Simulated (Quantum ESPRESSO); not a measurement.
# A series of single points on Cr

System: Cr (2 atoms in the cell).
Method: Kohn-Sham DFT of a periodic cell, PBEsol, GBRV 1.5 PBEsol, spin-polarised (Quantum ESPRESSO 7.5).

The 7 runs differ only in the geometry, by an even scaling of the cell at fixed fractional positions. The structure derives from a Materials Project entry.

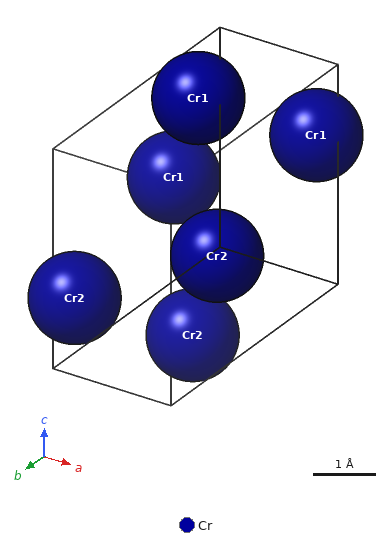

Figure 1. The structure of run 4 (spheres-only view of the cell 2 times as large as that of the calculation, set on its symmetry axes, seen at an oblique angle; atoms are numbered from 1 in the order of the input). An atom can appear more than once, as a periodic image.

### Input of run 4
```
&CONTROL
  calculation = 'scf'
  prefix = 'pwscf'
  outdir = './tmp'
  pseudo_dir = './pseudo'
  tstress = .true.
  disk_io = 'nowf'
/
&SYSTEM
  ibrav = 0
  nat = 2
  ntyp = 1
  ecutwfc = 45
  ecutrho = 360
  nbnd = 24
  occupations = 'smearing'
  smearing = 'fd'
  degauss = 0.00367493
  nspin = 2
  starting_magnetization(1) = 0.2143
/
&ELECTRONS
  conv_thr = 4d-10
  electron_maxstep = 120
  mixing_beta = 0.3
/
ATOMIC_SPECIES
Cr    51.9961 cr_pbesol_v1.5.uspp.F.UPF
CELL_PARAMETERS angstrom
   1.1470505050   -2.4670251200    0.0000000000
   1.1470505050    2.4670251200    0.0000000000
   0.0000000000    0.0000000000    4.0643107400
ATOMIC_POSITIONS crystal
Cr     0.8705325800    0.1294674200    0.7500000000
Cr     0.1294674200    0.8705325800    0.2500000000
K_POINTS automatic
13 13 7 0 0 0
```

Command:
```bash
OMP_NUM_THREADS=1 mpirun -n 2 pw.x -nk 2 -in pw.in > pw.out
```

Run 2 differs from it as follows:
```diff
-   1.1470505050   -2.4670251200    0.0000000000
-   1.1470505050    2.4670251200    0.0000000000
-   0.0000000000    0.0000000000    4.0643107400
+   1.1315479221   -2.4336828554    0.0000000000
+   1.1315479221    2.4336828554    0.0000000000
+   0.0000000000    0.0000000000    4.0093808883
```

### Results, with one run withheld

| run | volume per atom (Å³) | free energy per atom, from the lowest run given (meV) | pressure (GPa) |
| --- | --- | --- | --- |
| 1 | 10.811 | 28.49 | 15.76 |
| 2 | 11.041 | ? | ? |
| 3 | 11.271 | 1.16 | 3.34 |
| 4 | 11.501 | 0.00 | −1.97 |
| 5 | 11.731 | 6.10 | −6.76 |
| 6 | 11.961 | 18.73 | −11.07 |
| 7 | 12.191 | 37.25 | −14.97 |

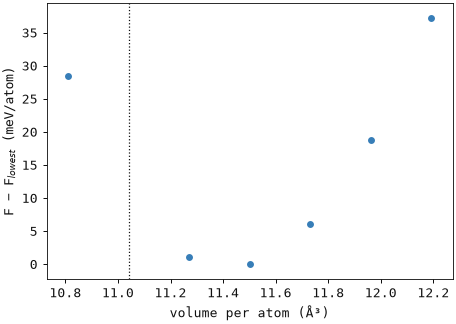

Figure 2. Free energy per atom of the runs given; the dotted line marks run 2.

What should run 2 give?

A cubic polynomial in V^(−2/3) (the Birch–Murnaghan form), fitted to the 6 runs given, misses them by under 0.01 meV per atom. With x = V^(−2/3) − 0.19557 Å⁻², it reads F = 0.95172 − 1735.8 x + 5.3474e+05 x² + 2.2951e+05 x³ (meV per atom). At run 2 it gives 10.36 meV per atom, and the run itself gives 10.35. The slope of the fit gives a pressure −dF/dV of 9.41 GPa there, and the run prints 9.24 GPa. The two needn't agree exactly: the fit is approximate, and the printed stress is taken on a finite basis. The fit has its minimum at 11.420 Å³ per atom, where V d²F/dV² gives 260 GPa. Cell shape and fractional positions are held, so this is the stiffness under even scaling; the relaxed bulk modulus wasn't computed.

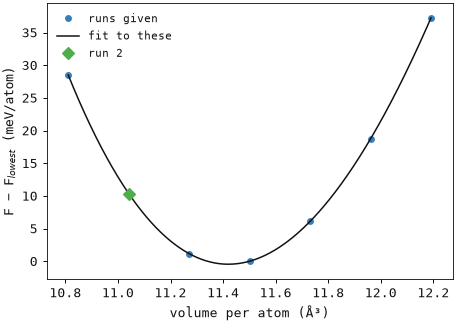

Figure 3. The fit and the withheld run.

### Some lines of the output (run 2)
```
[...]
     total energy              =    -350.73041296 Ry
     total energy              =    -350.73044414 Ry
     total energy              =    -350.73054705 Ry
     total energy              =    -350.73058035 Ry
     total energy              =    -350.73058047 Ry
     total energy              =    -350.73058162 Ry
     total energy              =    -350.73058198 Ry
     total energy              =    -350.73058199 Ry
     total energy              =    -350.73058200 Ry
     the Fermi energy is    20.3544 ev
!    total energy              =    -350.73058200 Ry
     The total energy is F=E-TS. E is the sum of the following terms:
     Computing stress (Cartesian axis) and pressure
          total   stress  (Ry/bohr**3)                   (kbar)     P=       92.45
```

Notes on the run: negative rho.

Cost: 7 timed runs behind this (PBEsol single point; inputs of 2 atoms) needed 3 to 3.9 min of wall time each (median 3.3 min), on 2 MPI ranks of AMD EPYC 7571. The hosts were shared with other jobs.
